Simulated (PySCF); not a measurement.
# C3H5ClO: a look at the electrons, part 2 of 4

For C3H5ClO, the scripts below compute its lowest excited states, analyse its density (charges, bond critical points, surface potential), pull one bond apart with RHF, UHF and CASSCF and see where an electron leaves and enters.

PySCF 2.14.0; Gaussian basis, gas phase. The steps go on from the part before.

### 4 Density, bond paths and surface potential (PBE/6-311+g**)

File input.py:

```python
import numpy as np
from pyscf import gto, scf, dft
from pyscf.scf import atom_ks, atom_hf
from scipy.linalg import block_diag

def solve(mol, dm0=None, hcore=None):
    mf = (dft.UKS if mol.spin else dft.RKS)(mol, xc='pbe')
    mf.grids.level = 3
    mf = mf.density_fit(auxbasis='def2-universal-jkfit')
    mf.conv_tol, mf.max_cycle = 1e-8, 80
    if hcore is not None:
        mf.get_hcore = lambda *args: hcore
    mf.kernel(dm0)
    if not mf.converged:
        mf = mf.newton().run(mf.mo_coeff, mf.mo_occ, max_cycle=30)
    assert mf.converged, 'SCF not converged'
    return mf

mol = gto.M(atom='''
C      2.38976     0.60490    -0.00015
O      1.76609    -0.65978     0.00023
C      0.41915    -0.69342    -0.00008
C     -0.41807     0.33755     0.00017
Cl    -2.12349     0.07972    -0.00004
H      3.46058     0.41077     0.00006
H      2.12024     1.17740    -0.89283
H      2.12032     1.17809     0.89172
H      0.06301    -1.71398    -0.00047
H     -0.13862     1.37648     0.00075
''', basis='6-311+g**', charge=0, spin=0, verbose=4)
mf = solve(mol)
mf.analyze()
# spherically averaged free atoms, for the promolecule
atm = atom_ks.get_atm_nrks(mol, xc='pbe')
pro = block_diag(*[(atm[a[0]][2] * atm[a[0]][3]) @ atm[a[0]][2].T for a in mol._atom])
np.savez('result.npz', e=mf.e_tot, c=mf.mo_coeff, occ=mf.mo_occ, eps=mf.mo_energy, pro=pro, dip=mf.dip_moment(verbose=0), s2=mf.spin_square()[0])
```

On the command line:

```bash
OMP_NUM_THREADS=1 python input.py
```

What it wrote:

```text
[ENV] PYSCF_TMPDIR <dir>
[ENV] PYSCF_MAX_MEMORY 1375
[INPUT] verbose = 4
[INPUT] num. atoms = 10
[INPUT] num. electrons = 48
[INPUT] charge = 0
[INPUT] spin (= nelec alpha-beta = 2S) = 0
[INPUT] symmetry False subgroup None
[INPUT] Mole.unit = angstrom
[INPUT] Symbol           X                Y                Z      unit          X                Y                Z       unit  Magmom
[INPUT]  1 C      2.389760000000   0.604900000000  -0.000150000000 AA    4.515991903441   1.143095332749  -0.000283458919 Bohr   0.0
[INPUT]  2 O      1.766090000000  -0.659780000000   0.000230000000 AA    3.337426411333  -1.246803502466   0.000434637009 Bohr   0.0
[INPUT]  3 C      0.419150000000  -0.693420000000  -0.000080000000 AA    0.792078705111  -1.310373889296  -0.000151178090 Bohr   0.0
[INPUT]  4 C     -0.418070000000   0.337550000000   0.000170000000 AA   -0.790037800897   0.637877053347   0.000321253441 Bohr   0.0
[INPUT]  5 Cl    -2.123490000000   0.079720000000  -0.000040000000 AA   -4.012814528253   0.150648966650  -0.000075589045 Bohr   0.0
[INPUT]  6 H      3.460580000000   0.410770000000   0.000060000000 AA    6.539548432147   0.776242800188   0.000113383567 Bohr   0.0
[INPUT]  7 H      2.120240000000   1.177400000000  -0.892830000000 AA    4.006672918348   2.224963539063  -1.687204175795 Bohr   0.0
[INPUT]  8 H      2.120320000000   1.178090000000   0.891720000000 AA    4.006824096438   2.226267450089   1.685106579797 Bohr   0.0
[INPUT]  9 H      0.063010000000  -1.713980000000  -0.000470000000 AA    0.119071643109  -3.238952782982  -0.000888171279 Bohr   0.0
[INPUT] 10 H     -0.138620000000   1.376480000000   0.000750000000 AA   -0.261953835387   2.601170215941   0.001417294593 Bohr   0.0

nuclear repulsion = 208.954142810734
number of shells = 74
number of NR pGTOs = 232
number of NR cGTOs = 148
basis = 6-311+g**
ecp = {}

******** <class 'pyscf.df.df_jk.DFRKS'> ********
method = DFRKS
initial guess = minao
damping factor = 0
level_shift factor = 0
DIIS = <class 'pyscf.scf.diis.CDIIS'>
diis_start_cycle = 1
diis_space = 8
diis_damp = 0
SCF conv_tol = 1e-08
SCF conv_tol_grad = None
SCF max_cycles = 80
direct_scf = False
XC library pyscf.dft.libxc version 7.0.0
    S. Lehtola, C. Steigemann, M. J.T. Oliveira, and M. A.L. Marques.,  SoftwareX 7, 1–5 (2018)
XC functionals = pbe
    J. P. Perdew, K. Burke, and M. Ernzerhof.,  Phys. Rev. Lett. 77, 3865 (1996)
    J. P. Perdew, K. Burke, and M. Ernzerhof.,  Phys. Rev. Lett. 78, 1396 (1997)
    J. P. Perdew, K. Burke, and M. Ernzerhof.,  Phys. Rev. Lett. 77, 3865 (1996)
    J. P. Perdew, K. Burke, and M. Ernzerhof.,  Phys. Rev. Lett. 78, 1396 (1997)
radial grids:
    Treutler-Ahlrichs [JCP 102, 346 (1995); DOI:10.1063/1.469408] (M4) radial grids

becke partition: Becke, JCP 88, 2547 (1988); DOI:10.1063/1.454033
pruning grids: <function nwchem_prune at 0xe494a0337600>
grids dens level: 3
symmetrized grids: False
atomic radii adjust function: <function treutler_atomic_radii_adjust at 0xe494a0370540>
small_rho_cutoff = 0
Set gradient conv threshold to 0.0001
Initial guess from minao.
tot grids = 124360
init E= -652.816055258133
  HOMO = -0.263577826123578  LUMO = -0.069770342224129  gap/eV = 5.27377
cycle= 1 E= -652.288790675349  delta_E= 0.527  |g|= 0.569  |ddm|= 3.04
  HOMO = -0.123345350974604  LUMO = -0.00416165860634743  gap/eV = 3.24315
cycle= 2 E= -652.073418971729  delta_E= 0.215  |g|= 1.18  |ddm|= 1.97
  HOMO = -0.188481074384435  LUMO = -0.011862705458722  gap/eV = 4.80603
cycle= 3 E= -652.333479231581  delta_E= -0.26  |g|= 0.267  |ddm|= 1.62
  HOMO = -0.206642657454727  LUMO = -0.0263724262482814  gap/eV = 4.90540
cycle= 4 E= -652.347427692798  delta_E= -0.0139  |g|= 0.121  |ddm|= 0.329
  HOMO = -0.202786900676333  LUMO = -0.0246227197467065  gap/eV = 4.84809
cycle= 5 E= -652.350654949896  delta_E= -0.00323  |g|= 0.0441  |ddm|= 0.196
  HOMO = -0.20047513280319  LUMO = -0.0220435542005308  gap/eV = 4.85537
cycle= 6 E= -652.351110746937  delta_E= -0.000456  |g|= 0.00909  |ddm|= 0.0756
  HOMO = -0.201093118013384  LUMO = -0.0229331086260267  gap/eV = 4.84798
cycle= 7 E= -652.351129547274  delta_E= -1.88e-05  |g|= 0.0035  |ddm|= 0.0194
  HOMO = -0.20101941945842  LUMO = -0.0227036333374888  gap/eV = 4.85222
cycle= 8 E= -652.351132536542  delta_E= -2.99e-06  |g|= 0.000768  |ddm|= 0.00864
  HOMO = -0.201025495977077  LUMO = -0.0227343342619133  gap/eV = 4.85155
cycle= 9 E= -652.35113267702  delta_E= -1.4e-07  |g|= 0.000197  |ddm|= 0.000886
  HOMO = -0.201015947333201  LUMO = -0.0227223298150403  gap/eV = 4.85162
cycle= 10 E= -652.351132685993  delta_E= -8.97e-09  |g|= 5.11e-05  |ddm|= 0.000243
  HOMO = -0.201024430067304  LUMO = -0.0227302059724764  gap/eV = 4.85163
Extra cycle  E= -652.351132685192  delta_E= 8.01e-10  |g|= 7.64e-05  |ddm|= 0.000166
converged SCF energy = -652.351132685192
**** SCF Summaries ****
Total Energy =                        -652.351132685192397
Nuclear Repulsion Energy =             208.954142810734339
One-electron Energy =                -1310.359915678914149
Two-electron Energy =                  449.054640182987498
Two-electron Coulomb Energy =          503.603964868633000
DFT Exchange-Correlation Energy =      -54.549324685645509
HOMO-LUMO gap [eV] =                     4.851632956980746
**** MO energy ****
MO #1   energy= -100.693165025671  occ= 2
MO #2   energy= -18.79804037351    occ= 2
MO #3   energy= -9.94465849357575  occ= 2
MO #4   energy= -9.94198806210442  occ= 2
MO #5   energy= -9.92719858825381  occ= 2
MO #6   energy= -9.18653875998439  occ= 2
MO #7   energy= -7.01361902269619  occ= 2
MO #8   energy= -7.00181857787632  occ= 2
MO #9   energy= -7.00162624842371  occ= 2
MO #10  energy= -1.0045551057682   occ= 2
MO #11  energy= -0.802016154344589 occ= 2
MO #12  energy= -0.698203780875811 occ= 2
MO #13  energy= -0.642675681016121 occ= 2
MO #14  energy= -0.530783612417295 occ= 2
MO #15  energy= -0.487152370232053 occ= 2
MO #16  energy= -0.452614447014404 occ= 2
MO #17  energy= -0.43387482668771  occ= 2
MO #18  energy= -0.39002306155926  occ= 2
MO #19  energy= -0.366811502129939 occ= 2
MO #20  energy= -0.336816007297796 occ= 2
MO #21  energy= -0.314317886000066 occ= 2
MO #22  energy= -0.298664543127942 occ= 2
MO #23  energy= -0.272058277627045 occ= 2
MO #24  energy= -0.201024430067304 occ= 2
MO #25  energy= -0.0227302059724764 occ= 0
MO #26  energy= -0.0165198231244272 occ= 0
MO #27  energy= -0.00883774340564714 occ= 0
MO #28  energy= 0.0112066028313693 occ= 0
MO #29  energy= 0.0179447975801099 occ= 0
MO #30  energy= 0.0315408884172956 occ= 0
MO #31  energy= 0.0329065711626932 occ= 0
MO #32  energy= 0.0538543513758352 occ= 0
MO #33  energy= 0.0696936380867448 occ= 0
MO #34  energy= 0.0703320302919347 occ= 0
MO #35  energy= 0.0816788112716316 occ= 0
MO #36  energy= 0.0909251584185654 occ= 0
MO #37  energy= 0.0913801398264788 occ= 0
MO #38  energy= 0.106225396361719  occ= 0
MO #39  energy= 0.11901242978895   occ= 0
MO #40  energy= 0.124621457602528  occ= 0
MO #41  energy= 0.13460126653694   occ= 0
MO #42  energy= 0.15312316401638   occ= 0
MO #43  energy= 0.155922845857982  occ= 0
MO #44  energy= 0.166548073484694  occ= 0
MO #45  energy= 0.17593560051477   occ= 0
MO #46  energy= 0.195953435102765  occ= 0
MO #47  energy= 0.204109907438953  occ= 0
MO #48  energy= 0.221971441563613  occ= 0
MO #49  energy= 0.236334933552311  occ= 0
MO #50  energy= 0.248880196361132  occ= 0
MO #51  energy= 0.289716992311651  occ= 0
MO #52  energy= 0.290639325892758  occ= 0
MO #53  energy= 0.319192448282937  occ= 0
MO #54  energy= 0.328016096450437  occ= 0
MO #55  energy= 0.388073074759523  occ= 0
MO #56  energy= 0.393869202624481  occ= 0
MO #57  energy= 0.421551843293138  occ= 0
...
method = AtomSphAverageRKS
initial guess = vsap
damping factor = 0
level_shift factor = 0
diis_start_cycle = 1
diis_space = 12
SCF conv_tol = 1e-09
SCF conv_tol_grad = None
SCF max_cycles = 50
direct_scf = True
direct_scf_tol = 1e-13
XC library pyscf.dft.libxc version 7.0.0
    S. Lehtola, C. Steigemann, M. J.T. Oliveira, and M. A.L. Marques.,  SoftwareX 7, 1–5 (2018)
XC functionals = pbe
    J. P. Perdew, K. Burke, and M. Ernzerhof.,  Phys. Rev. Lett. 77, 3865 (1996)
    J. P. Perdew, K. Burke, and M. Ernzerhof.,  Phys. Rev. Lett. 78, 1396 (1997)
    J. P. Perdew, K. Burke, and M. Ernzerhof.,  Phys. Rev. Lett. 77, 3865 (1996)
    J. P. Perdew, K. Burke, and M. Ernzerhof.,  Phys. Rev. Lett. 78, 1396 (1997)
radial grids:
    Treutler-Ahlrichs [JCP 102, 346 (1995); DOI:10.1063/1.469408] (M4) radial grids

becke partition: Becke, JCP 88, 2547 (1988); DOI:10.1063/1.454033
pruning grids: <function nwchem_prune at 0xe494a0337600>
grids dens level: 3
symmetrized grids: False
atomic radii adjust function: <function treutler_atomic_radii_adjust at 0xe494a0370540>
User specified grid scheme (100, 434)
small_rho_cutoff = 0
Set gradient conv threshold to 3.16228e-05
tot grids = 24752
init E= 171.297321988006
cycle= 1 E= 171.256613341087  delta_E= -0.0407  |g|=    0  |ddm|= 0.716
cycle= 2 E= 171.248907833458  delta_E= -0.00771  |g|=    0  |ddm|= 0.642
cycle= 3 E= 171.210905796186  delta_E= -0.038  |g|=    0  |ddm|= 0.306
cycle= 4 E= 171.21084495693  delta_E= -6.08e-05  |g|=    0  |ddm|= 0.0396
cycle= 5 E= 171.210704304602  delta_E= -0.000141  |g|=    0  |ddm|= 0.0204
cycle= 6 E= 171.210703845452  delta_E= -4.59e-07  |g|=    0  |ddm|= 0.00358
cycle= 7 E= 171.210702745439  delta_E= -1.1e-06  |g|=    0  |ddm|= 0.00179
cycle= 8 E= 171.210702742514  delta_E= -2.92e-09  |g|=    0  |ddm|= 0.000285
cycle= 9 E= 171.210702735483  delta_E= -7.03e-09  |g|=    0  |ddm|= 0.000121
cycle= 10 E= 171.210702735495  delta_E= 1.22e-11  |g|=    0  |ddm|= 2.02e-05
Extra cycle  E= 171.210702735481  delta_E= -1.42e-11  |g|=    0  |ddm|= 2e-05
Atomic HF for atom  C  converged. SCF energy = 171.210702735481

******** <class 'pyscf.scf.atom_ks.AtomSphAverageRKS'> ********
method = AtomSphAverageRKS
initial guess = vsap
damping factor = 0
level_shift factor = 0
diis_start_cycle = 1
diis_space = 12
SCF conv_tol = 1e-09
SCF conv_tol_grad = None
SCF max_cycles = 50
direct_scf = True
direct_scf_tol = 1e-13
XC library pyscf.dft.libxc version 7.0.0
    S. Lehtola, C. Steigemann, M. J.T. Oliveira, and M. A.L. Marques.,  SoftwareX 7, 1–5 (2018)
XC functionals = pbe
    J. P. Perdew, K. Burke, and M. Ernzerhof.,  Phys. Rev. Lett. 77, 3865 (1996)
    J. P. Perdew, K. Burke, and M. Ernzerhof.,  Phys. Rev. Lett. 78, 1396 (1997)
    J. P. Perdew, K. Burke, and M. Ernzerhof.,  Phys. Rev. Lett. 77, 3865 (1996)
    J. P. Perdew, K. Burke, and M. Ernzerhof.,  Phys. Rev. Lett. 78, 1396 (1997)
radial grids:
    Treutler-Ahlrichs [JCP 102, 346 (1995); DOI:10.1063/1.469408] (M4) radial grids

becke partition: Becke, JCP 88, 2547 (1988); DOI:10.1063/1.454033
pruning grids: <function nwchem_prune at 0xe494a0337600>
grids dens level: 3
symmetrized grids: False
atomic radii adjust function: <function treutler_atomic_radii_adjust at 0xe494a0370540>
User specified grid scheme (100, 434)
small_rho_cutoff = 0
Set gradient conv threshold to 3.16228e-05
tot grids = 24752
init E= 134.02316108997
cycle= 1 E= 134.021619425404  delta_E= -0.00154  |g|=    0  |ddm|= 0.124
cycle= 2 E= 134.02273189604  delta_E= 0.00111  |g|=    0  |ddm|= 0.114
cycle= 3 E= 134.01923931301  delta_E= -0.00349  |g|=    0  |ddm|= 0.0569
cycle= 4 E= 134.019248832878  delta_E= 9.52e-06  |g|=    0  |ddm|= 0.0112
cycle= 5 E= 134.019215799138  delta_E= -3.3e-05  |g|=    0  |ddm|= 0.0056
cycle= 6 E= 134.019215881477  delta_E= 8.23e-08  |g|=    0  |ddm|= 0.00103
cycle= 7 E= 134.019215599246  delta_E= -2.82e-07  |g|=    0  |ddm|= 0.000517
cycle= 8 E= 134.019215599962  delta_E= 7.16e-10  |g|=    0  |ddm|= 9.64e-05
Extra cycle  E= 134.01921560097  delta_E= 1.01e-09  |g|=    0  |ddm|= 0.000114
Atomic HF for atom  O  converged. SCF energy = 134.01921560097

******** <class 'pyscf.scf.atom_ks.AtomSphAverageRKS'> ********
method = AtomSphAverageRKS
initial guess = vsap
damping factor = 0
level_shift factor = 0
diis_start_cycle = 1
diis_space = 12
SCF conv_tol = 1e-09
SCF conv_tol_grad = None
SCF max_cycles = 50
direct_scf = True
direct_scf_tol = 1e-13
XC library pyscf.dft.libxc version 7.0.0
    S. Lehtola, C. Steigemann, M. J.T. Oliveira, and M. A.L. Marques.,  SoftwareX 7, 1–5 (2018)
XC functionals = pbe
    J. P. Perdew, K. Burke, and M. Ernzerhof.,  Phys. Rev. Lett. 77, 3865 (1996)
    J. P. Perdew, K. Burke, and M. Ernzerhof.,  Phys. Rev. Lett. 78, 1396 (1997)
    J. P. Perdew, K. Burke, and M. Ernzerhof.,  Phys. Rev. Lett. 77, 3865 (1996)
    J. P. Perdew, K. Burke, and M. Ernzerhof.,  Phys. Rev. Lett. 78, 1396 (1997)
radial grids:
    Treutler-Ahlrichs [JCP 102, 346 (1995); DOI:10.1063/1.469408] (M4) radial grids

becke partition: Becke, JCP 88, 2547 (1988); DOI:10.1063/1.454033
pruning grids: <function nwchem_prune at 0xe494a0337600>
grids dens level: 3
symmetrized grids: False
atomic radii adjust function: <function treutler_atomic_radii_adjust at 0xe494a0370540>
User specified grid scheme (100, 434)
small_rho_cutoff = 0
Set gradient conv threshold to 3.16228e-05
tot grids = 23744
init E= -250.987697147862
cycle= 1 E= -250.99225409402  delta_E= -0.00456  |g|=    0  |ddm|= 0.143
cycle= 2 E= -250.992428638474  delta_E= -0.000175  |g|=    0  |ddm|= 0.118
cycle= 3 E= -250.993252305933  delta_E= -0.000824  |g|=    0  |ddm|= 0.0601
cycle= 4 E= -250.993252991913  delta_E= -6.86e-07  |g|=    0  |ddm|= 0.00704
cycle= 5 E= -250.993255693623  delta_E= -2.7e-06  |g|=    0  |ddm|= 0.00353
cycle= 6 E= -250.993255696881  delta_E= -3.26e-09  |g|=    0  |ddm|= 0.000472
cycle= 7 E= -250.993255709924  delta_E= -1.3e-08  |g|=    0  |ddm|= 0.000218
cycle= 8 E= -250.993255709943  delta_E= -1.9e-11  |g|=    0  |ddm|= 5.57e-06
Extra cycle  E= -250.993255709946  delta_E= -3.07e-12  |g|=    0  |ddm|= 6.57e-06
Atomic HF for atom  Cl  converged. SCF energy = -250.993255709946

******** <class 'pyscf.scf.atom_ks.AtomSphAverageRKS'> ********
method = AtomSphAverageRKS
initial guess = vsap
damping factor = 0
level_shift factor = 0
diis_start_cycle = 1
diis_space = 12
SCF conv_tol = 1e-09
SCF conv_tol_grad = None
SCF max_cycles = 50
direct_scf = True
direct_scf_tol = 1e-13
XC library pyscf.dft.libxc version 7.0.0
    S. Lehtola, C. Steigemann, M. J.T. Oliveira, and M. A.L. Marques.,  SoftwareX 7, 1–5 (2018)
XC functionals = pbe
    J. P. Perdew, K. Burke, and M. Ernzerhof.,  Phys. Rev. Lett. 77, 3865 (1996)
    J. P. Perdew, K. Burke, and M. Ernzerhof.,  Phys. Rev. Lett. 78, 1396 (1997)
    J. P. Perdew, K. Burke, and M. Ernzerhof.,  Phys. Rev. Lett. 77, 3865 (1996)
    J. P. Perdew, K. Burke, and M. Ernzerhof.,  Phys. Rev. Lett. 78, 1396 (1997)
radial grids:
    Treutler-Ahlrichs [JCP 102, 346 (1995); DOI:10.1063/1.469408] (M4) radial grids

becke partition: Becke, JCP 88, 2547 (1988); DOI:10.1063/1.454033
pruning grids: <function nwchem_prune at 0xe494a0337600>
grids dens level: 3
symmetrized grids: False
atomic radii adjust function: <function treutler_atomic_radii_adjust at 0xe494a0370540>
User specified grid scheme (100, 434)
small_rho_cutoff = 0
Set gradient conv threshold to 3.16228e-05
tot grids = 26240
init E= 208.510217723052
cycle= 1 E= 208.496171800882  delta_E= -0.014  |g|=    0  |ddm|= 0.336
cycle= 2 E= 208.495792217149  delta_E= -0.00038  |g|=    0  |ddm|= 0.0519
cycle= 3 E= 208.495778089049  delta_E= -1.41e-05  |g|=    0  |ddm|= 0.0103
cycle= 4 E= 208.495777582646  delta_E= -5.06e-07  |g|=    0  |ddm|= 0.00193
cycle= 5 E= 208.495777564355  delta_E= -1.83e-08  |g|=    0  |ddm|= 0.000367
cycle= 6 E= 208.495777563696  delta_E= -6.6e-10  |g|=    0  |ddm|= 6.97e-05
Extra cycle  E= 208.495777563672  delta_E= -2.38e-11  |g|=    0  |ddm|= 1.32e-05
Atomic HF for atom  H  converged. SCF energy = 208.495777563672
```

Wall time 21 s (1 thread of Arm Neoverse V2, shared host); peak memory 0.53 GiB.

### 5 What the saved matrices give

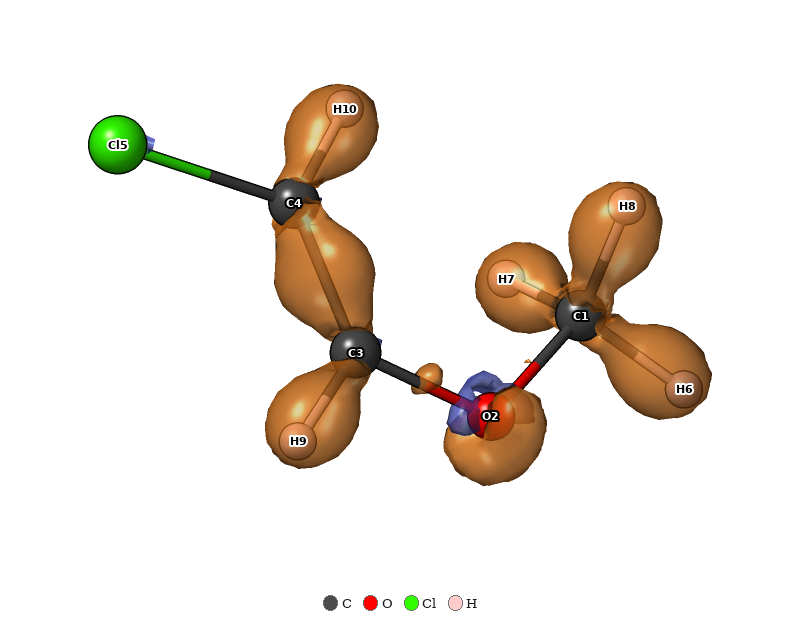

Deformation density (molecule less spherical, spin-averaged free atoms at the same positions), surfaces at ±0.3 e/Å³; orange: gain, blue: loss.

**At which bond critical points is the gain of density largest, and at which smallest?**

C3–H9: +0.74 e/Å³ at the bond critical point (bond length 1.08 Å). C1–H6: +0.72 e/Å³ at the bond critical point (bond length 1.09 Å). C4–H10: +0.71 e/Å³ at the bond critical point (bond length 1.08 Å). C1–H8 and C1–H7: +0.70 e/Å³ at the bond critical point (bond length 1.09 Å). C3–C4: +0.67 e/Å³ at the bond critical point (bond length 1.33 Å). C4–Cl5: +0.19 e/Å³ at the bond critical point (bond length 1.73 Å). O2–C3: +0.15 e/Å³ at the bond critical point (bond length 1.35 Å). C1–O2: +0.04 e/Å³ at the bond critical point (bond length 1.41 Å). In all, 2.2 electrons are displaced relative to the promolecule. A small or negative value marks a very polar bond or one between electron-rich atoms, whose free-atom densities already overlap strongly.

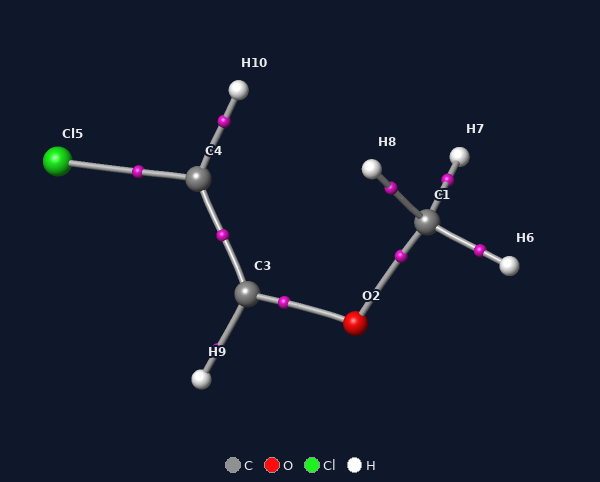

Molecular graph of the electron density (QTAIM): bond paths, bond critical points (magenta), ring points (cyan, if any); weak paths are dashed.

**How many critical points of each kind are there, and does the count close?**

10 nuclei, 9 bond, 0 ring and 0 cage critical points: 10 − 9 + 0 − 0 = 1, as the Poincaré–Hopf relation requires.

**Tabulate density, Laplacian, ellipticity and energy density at the bond critical points (atomic units).**

```csv
bond,length (Å),ρ (a.u.),∇²ρ (a.u.),ε,H (a.u.)
C3–C4,1.328,0.341,−0.98,0.45,−0.387
O2–C3,1.347,0.291,−0.28,0.04,−0.415
C3–H9,1.081,0.286,−1.00,0.05,−0.285
C4–H10,1.076,0.283,−0.96,0.05,−0.281
C1–H6,1.088,0.282,−0.96,0.04,−0.278
C1–H8 (×2),1.094,0.277,−0.92,0.04,−0.270
C1–O2,1.410,0.254,−0.35,0.02,−0.337
C4–Cl5,1.725,0.201,−0.29,0.08,−0.145
```

**What kind of interaction is C1–O2?**

Shared-shell (covalent): ρ = 0.254, ∇²ρ = −0.35, H = −0.337 a.u.

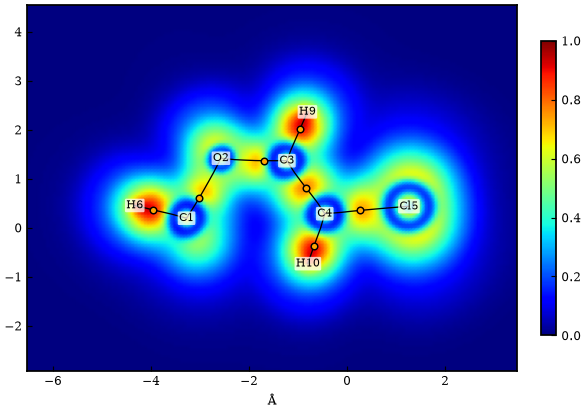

Localised orbital locator (LOL) in a plane through 8 of the atoms, with bond paths and bond critical points (dots).

**Rank the bonds in the plane by LOL at their critical points.**

C3–H9: about 0.91; C1–H6: about 0.90; C4–H10: about 0.90; C3–C4: about 0.77; C4–Cl5: about 0.73; C1–O2: about 0.54; O2–C3: about 0.52. Values above 0.5 mark slow, localised electrons, as in shared pairs; low values at a critical point mark a polar or closed-shell contact whose critical point lies between the shells.

**Where along O2–C3 does the critical point lie?**

0.89 Å from O2 and 0.46 Å from C3.

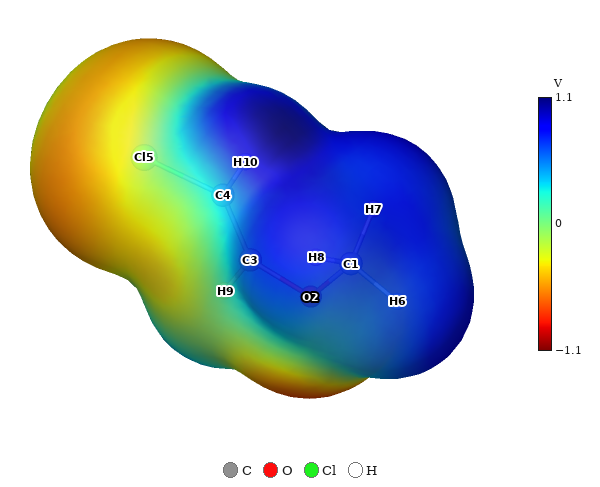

Electrostatic potential on the surface of electron density 0.001 a.u.

**Where are the extremes of the potential on the surface?**

Highest: 1.05 V, 1.3 Å from H10. Further maxima include 0.88 V, 1.4 Å from H6; 0.85 V, about equally far (1.7 Å) from C1, H6, H7 and H8. Lowest: −0.81 V, 1.8 Å from O2. Further minima include −0.60 V, 2.1 Å from Cl5, and at symmetry-equivalent points; 0.75 V, about equally far (1.6 Å) from H7 and H8, over C1 (2.0 Å).

(Part 2 of 4 ends here.)
